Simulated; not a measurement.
**BC+ (singlet): inputs that go wrong at distance B1–C2 = 2.071 Å**

3 inputs are run for BC+ (singlet) as typed; the log has to tell whether the result can be used and what must change.

Program: an electronic-structure code, Gaussian basis. Level of theory: the settings change from run to run. These are calculated values, not measurements.

18 further runs of the same task are left out: 1 for a known fault of the program, 1 for a mislabelled method, 14 that didn't finish, 2 set aside as unsound or not needed.

### Step 1. The geometry

The geometry derives from a PBE0/def2-TZVP stationary point (not a proven minimum). One bond is set to the value named and the two fragments are kept rigid.

2 atoms, charge 1, spin multiplicity 1.

Atoms are counted from 1 here; the program's logs count them from 0.

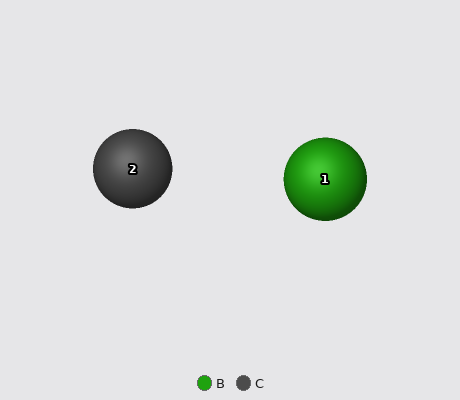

The geometry (boron green, carbon dark grey); atoms are numbered from 1 in the order of the file.

### Step 2. Attempt 1

in.yaml

```yaml
crystal:
  periodic: [false, false, false]
  atoms:
    - {symbol: B, position_ang: [0.000000, 0.000000, 0.000000]}
    - {symbol: C, position_ang: [0.000000, 0.000000, 2.071000]}
basis:
  gaussian: {orbitals: cc-pVDZ}
total_charge: 1
correlation: {method: sc_nevpt2, electrons: outside_noble_gas, active_space: {window: {electrons: 2, orbitals: 2}, states: [{multiplicity: 1, irrep: 12, weights: [1]}]}}
```

Command:

```sh
> dft run in.yaml --threads 1 --pin off --events-out ev --progress --plain --max-ram 2393MiB
```

Log:

```text
Functional definition: HF
  name "HF"
  cite "Fock, Z. Phys. 61, 126 (1930) doi:10.1007/BF01340294"
  parent pbe
  exchange = exact_x
  correlation = 0
493 factors; integrals over basis functions are off by at most 1.9e-7 eV
mean field evaluation 1: about -1681.2547 eV, gradient 1.5e1 eV
mean field evaluation 2: about -1681.2553 eV, gradient 1.5e1 eV
mean field evaluation 4: about -1682.5219 eV, gradient 1.6e0 eV
mean field evaluation 8: about -1682.5712 eV, gradient 4.7e-3 eV
mean field evaluation 16: about -1683.8748 eV, gradient 1.6e-1 eV
mean field evaluation 32: about -1670.2610 eV, gradient 1.9e1 eV
mean field evaluation 64: about -1683.8773 eV, gradient 2.2e-1 eV
mean field -1683.87666468 eV, -61.8813260544 hartree, gradient 7.0e-7 eV, S^2 0.000000; 8 other end points of the search recorded, 0 dependent functions left out; unrestricted orbitals would lower it
reference -1683.87666468 eV, -61.8813260544 hartree; 5, 5 occupied and 23, 23 virtual orbitals, 493 factors
Error: the irrep 12 is not accepted for these orbitals, which take A1, B1, B2, A2, or 1 to 4
```

Wall time 0.18 s (1 thread of Arm Neoverse V2, shared host).

**Diagnosis.** The run stopped with an error. The symmetry label isn't in the molecule's group. Cure: name an irrep that the log lists.

### Step 3. Attempt 2

in.yaml

```yaml
crystal:
  periodic: [false, false, false]
  atoms:
    - {symbol: B, position_ang: [0.000000, 0.050000, 2.071000]}
    - {symbol: C, position_ang: [0.000000, 0.000000, 2.071000]}
basis:
  gaussian: {orbitals: cc-pVDZ}
total_charge: 1
magnetization: {spin_polarized: true, initial_magnetization: 0}
correlation: {method: mp2, electrons: all}
```

Same command.

Log:

```text
Functional definition: HF
  name "HF"
  cite "Fock, Z. Phys. 61, 126 (1930) doi:10.1007/BF01340294"
  parent pbe
  exchange = exact_x
  correlation = 0
267 factors; integrals over basis functions are off by at most 2.6e-5 eV
mean field evaluation 1: about 5124.0646 eV, gradient 5.7e1 eV
mean field evaluation 2: about 5124.0376 eV, gradient 5.7e1 eV
mean field evaluation 4: about 5121.9148 eV, gradient 3.2e-1 eV
mean field evaluation 8: about 5121.9144 eV, gradient 4.1e-6 eV
a density is far from that of the atoms, so the factors are made again for it
303 factors; integrals over basis functions are off by at most 2.6e-5 eV
mean field evaluation 16: about 5121.9145 eV, gradient 3.2e-1 eV
mean field 5121.91414236 eV, 188.2268729737 hartree, gradient 3.4e-7 eV, S^2 0.000000; 1 other end points of the search recorded, 0 dependent functions left out
reference 5121.91414236 eV, 188.2268729737 hartree; 5, 5 occupied and 23, 23 virtual orbitals, 303 factors
second order -1.45681169 eV of doubles, -0.00000000 eV of singles
Total energy: 5120.45733068 eV, 188.1733361317 hartree
```

Run time: 0.12 s. Hardware: 1 thread of Arm Neoverse V2, shared host.

Diagnosis: The run converged, which proves nothing about the input. One atom lies on top of another. The shortest distance is 0.05 Å, against 2.07 Å in the geometry of step 1. Its energy belongs to another geometry. Fix: restore its position.

(Part 1 of 2 ends here.)
